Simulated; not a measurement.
# Match the bands to the compounds

BaS and BaTe in one structure type (Fm3̄m), both computed with PBEsol. They differ in one element alone, S and Te, which stand in one column of the periodic table. Each panel has its zero at its own valence-band top.

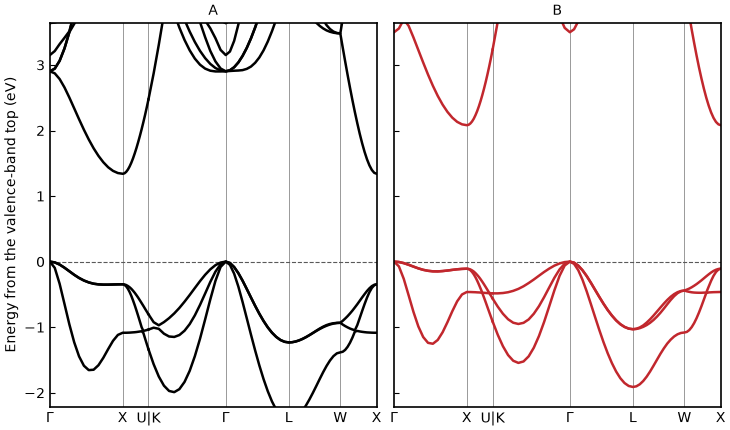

**Which panel shows which compound? The gap falls down the column in these runs.**

A is BaTe and B is BaS.

| compound | a (Å) | gap on the path (eV) | kind | valence top | conduction bottom |
| --- | --- | --- | --- | --- | --- |
| BaS | 6.39 | 2.08 | indirect | Γ | X |
| BaTe | 6.82 | 1.34 | indirect | Γ | X |

Both gaps are indirect on this path. Spin–orbit coupling is left out, which matters most for the heaviest of them.

What the underlying runs cost (SCF, bands and DOS, PBEsol, 2 atoms, k-mesh 8×8×8, cutoff 420 eV), on shared hosts:

| formula | dense mesh | hardware | wall time |
| --- | --- | --- | --- |
| BaS | 14×14×14 | 4 threads of Intel Xeon at 2.60GHz (Ice Lake) | 2.1 s |
| BaTe | 12×12×12 | 2 threads of Arm Neoverse V2 | 6.2 s |
